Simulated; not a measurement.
# Where the states of 1T-PtSe₂ monolayer stretched by 1 % lie

1T-PtSe₂ monolayer stretched by 1 %, a = 3.761 Å in the plane. A PBEsol calculation by the program (a plane-wave cutoff of 420 eV and 12 × 12 × 1 k-points). The curves are smoothed (Gaussian, σ = 0.14 eV). Zero is the top of the valence band.

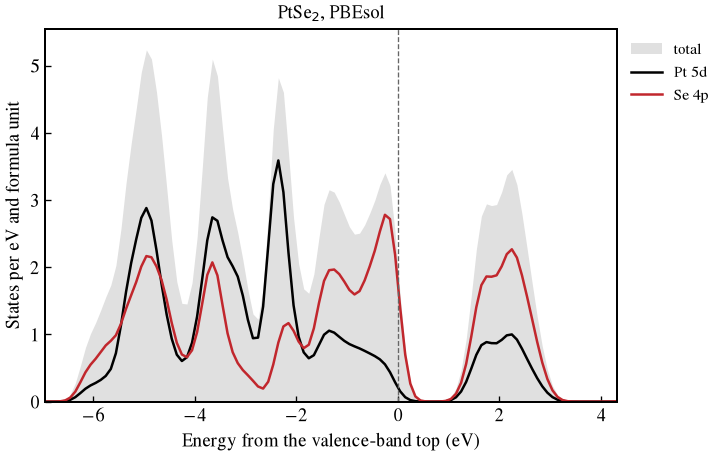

The uppermost 1 eV of the filled states is mostly Se 4p (76 %) with Pt 5d (22 %). Above the gap of 1.3 eV, the first 1.5 eV of empty states are mostly Se 4p (65 %) with Pt 5d (29 %). The tallest filled peak in the plot stands near −5.0 eV and is a mix of Pt 5d (53 %) and Se 4p (42 %). The upper valence band spans 6.4 eV and holds 18 electrons per formula unit.

PBEsol as a rule gives too small a gap. The run has no spin–orbit coupling, which matters for Pt.

Measured cost: 3.8 s on 4 threads of Intel Xeon Platinum 8375C at 2.90GHz (Ice Lake), shared host (SCF, states at listed k-points and DOS, PBEsol, PtSe2, 3 atoms, k-mesh 12×12×1, cutoff 420 eV).
